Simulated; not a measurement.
**CH2Mg (triplet): trial inputs and their diagnosis at distance C1–Mg2 = 6.907 Å**

3 inputs are run for CH2Mg (triplet) as typed; the log has to tell whether the result can be used and what must change.

Program: an electronic-structure code, Gaussian basis. Level of theory: the settings change from run to run. These are calculated values, not measurements.

32 further runs of the same task are left out: 16 for a known fault of the program, 13 that didn't finish, 3 set aside as unsound or not needed. Runs told in other sessions of the task aren't counted.

**1. The geometry**

The geometry derives from a PBE0/def2-TZVP stationary point (not a proven minimum). One bond is set to the value named and the two fragments are kept rigid.

4 atoms, charge 0, spin multiplicity 3.

Atoms are counted from 1 here; the program's logs count them from 0.

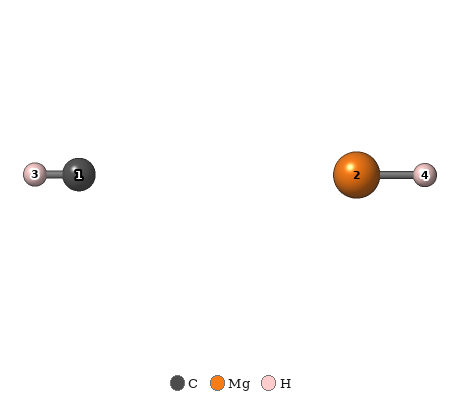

The geometry (carbon dark grey, magnesium orange, hydrogen pink); atoms are numbered from 1 in the order of the file.

**2. Attempt 1**

in.yaml

```yaml
crystal:
  periodic: [false, false, false]
  atoms:
    - {symbol: C, position_ang: [0.000000, 0.000000, 3.605415]}
    - {symbol: Mg, position_ang: [0.000000, 0.000000, -3.301586]}
    - {symbol: H, position_ang: [0.000000, 0.000000, 4.694199]}
    - {symbol: H, position_ang: [0.000000, 0.000000, -4.998028]}
basis:
  gaussian: {orbitals: 6-31G}
correlation: {active_space: {window: {electrons: 4, orbitals: 4}}}
magnetization: {spin_polarized: true, initial_magnetization: 2}
```

The run is started by

```
$ dft run in.yaml --threads 1 --pin off --events-out ev --progress --plain --max-ram 2393MiB
```

Standard output:

```text
Error: invalid value for `correlation.active_space`: it starts from restricted Hartree–Fock orbitals; set hamiltonian.xc: hf without magnetization.spin_polarized
```

Run time: 0.03 s. Hardware: 1 thread of Arm Neoverse V1, shared host.

What is wrong: The run was refused. An active space is asked on unrestricted orbitals. Fix: drop spin_polarized: true.

**3. Attempt 2**

in.yaml

```yaml
crystal:
  periodic: [false, false, false]
  atoms:
    - {symbol: C, position_ang: [0.000000, 0.000000, 3.605415]}
    - {symbol: Mg, position_ang: [0.000000, 0.000000, -3.301586]}
    - {symbol: H, position_ang: [0.000000, 0.000000, 4.694199]}
    - {symbol: H, position_ang: [0.000000, 0.000000, -4.998028]}
basis:
  gaussian: {orbitals: "6-31++G**"}
magnetization: {spin_polarized: false, initial_magnetization: 2}
correlation: {method: fic_mrcisd_q, electrons: outside_noble_gas, active_space: {window: {electrons: 5, orbitals: 4}}}
accuracy: high
```

The command is unchanged.

Standard output:

```text
Functional definition: HF
  name "HF"
  cite "Fock, Z. Phys. 61, 126 (1930) doi:10.1007/BF01340294"
  parent pbe
  exchange = exact_x
  correlation = 0
897 factors; integrals over basis functions are off by at most 7.6e-9 eV
mean field evaluation 1: about -6481.5042 eV, gradient 1.9e1 eV
mean field evaluation 2: about -6481.5234 eV, gradient 1.9e1 eV
mean field evaluation 4: about -6487.0039 eV, gradient 4.1e0 eV
mean field evaluation 8: about -6487.2704 eV, gradient 1.2e0 eV
mean field evaluation 16: about -6487.2790 eV, gradient 6.7e-8 eV
mean field evaluation 32: about -6483.3802 eV, gradient 4.2e-3 eV
mean field evaluation 64: about -6484.4778 eV, gradient 4.0e0 eV
mean field evaluation 96: about -6483.8334 eV, gradient 1.3e0 eV
mean field evaluation 128: about -6487.2790 eV, gradient 2.7e-8 eV
mean field -6487.27903184 eV, -238.4031071843 hartree, gradient 2.7e-8 eV, S^2 2.000000; 5 other end points of the search recorded, 0 dependent functions left out
reference -6487.27903184 eV, -238.4031071843 hartree; 11, 9 occupied and 43, 45 virtual orbitals, 897 factors
Error: 5 electrons in 4 orbitals form no window around the highest filled level of the reference
```

Wall time 1.3 s (1 thread of Arm Neoverse V1, shared host).

Diagnosis: The run stopped with an error. The active window can't be built from these electrons and orbitals. Fix: choose counts that fit the spin, the electrons and the basis.

**4. Attempt 3**

in.yaml

```yaml
crystal:
  periodic: [false, false, false]
  atoms:
    - {symbol: C, position_ang: [0.000000, 0.000000, 3.605415]}
    - {symbol: Mg, position_ang: [0.000000, 0.000000, -3.301586]}
    - {symbol: H, position_ang: [0.000000, 0.000000, 4.694199]}
    - {symbol: H, position_ang: [0.000000, 0.000000, -4.998028]}
basis:
  gaussian: {orbitals: def2-SVPD}
magnetization: {spin_polarized: false, initial_magnetization: 2}
correlation: {active_space: {ras: {orbitals: [3, 2, 46], electrons: 28, max_holes: 2, max_particles: 2}, fixed_orbitals: true}}
```

The command is unchanged.

Standard output:

```text
Functional definition: HF
  name "HF"
  cite "Fock, Z. Phys. 61, 126 (1930) doi:10.1007/BF01340294"
  parent pbe
  exchange = exact_x
  correlation = 0
517 factors; integrals over basis functions are off by at most 1.5e-3 eV
mean field evaluation 1: about -6478.9794 eV, gradient 1.6e1 eV
mean field evaluation 2: about -6478.9910 eV, gradient 1.6e1 eV
mean field evaluation 4: about -6484.4005 eV, gradient 4.7e0 eV
mean field evaluation 8: about -6484.6707 eV, gradient 4.6e-1 eV
mean field evaluation 16: about -6484.6752 eV, gradient 1.6e-6 eV
mean field evaluation 32: about -6484.6752 eV, gradient 7.6e-3 eV
mean field evaluation 64: about -6478.5660 eV, gradient 1.0e1 eV
mean field evaluation 96: about -6484.6745 eV, gradient 1.8e-1 eV
mean field -6484.67518096 eV, -238.3074174298 hartree, gradient 1.6e-6 eV, S^2 2.000000; 6 other end points of the search recorded, 0 dependent functions left out
reference -6484.67518096 eV, -238.3074174298 hartree; 11, 9 occupied and 46, 48 virtual orbitals, 517 factors
Error: 28 electrons in 51 orbitals form no window around the highest filled level of the reference
```

It took 0.81 s on 1 thread of Arm Neoverse V1, shared host.

What is wrong: The run stopped with an error. The electron count of the restricted space is wrong. Fix: count the correlated electrons again.

**5. Summary**

```tsv
attempt	level	ended	cause	time
1	CASSCF(4,4)/6-31G	refused	an active space is asked on unrestricted orbitals	0.03 s
2	MRCISD+Q(5,4)/6-31++G**	stopped by an error	the active window can't be built from these electrons and orbitals	1.3 s
3	CISD/def2-SVPD	stopped by an error	the electron count of the restricted space is wrong	0.81 s
```

1 refused, 2 stopped by an error.
